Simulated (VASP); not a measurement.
# Infrared spectrum of RbBr from first principles

RbBr, cubic, space group Fm3̄m (No. 225), a = 6.675 Å. Zone-centre modes computed with LDA in VASP (12 × 12 × 12 k-points), at the computed lattice constants. Each line is drawn with a width of 4 cm⁻¹, chosen for the plot; the lines are those of transverse modes, and the longitudinal ones of polar modes lie higher.

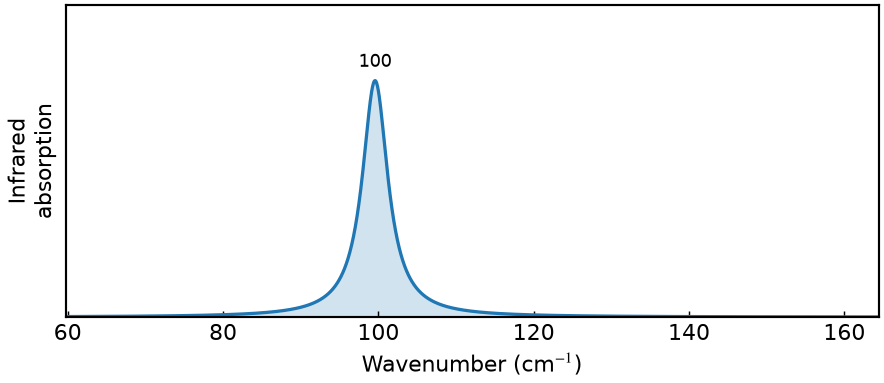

With two atoms in the primitive cell there are 3 optical modes. The two transverse ones lie at 99.6 cm⁻¹; the longitudinal one is lifted by its electric field.

Measured cost: 3.2 min on 4 MPI ranks of Intel Xeon Platinum 8488C (Sapphire Rapids), shared host (VASP, DFPT phonons and dielectric response, LDA, RbBr, 2 atoms, k-mesh 12×12×12, cutoff 500 eV).
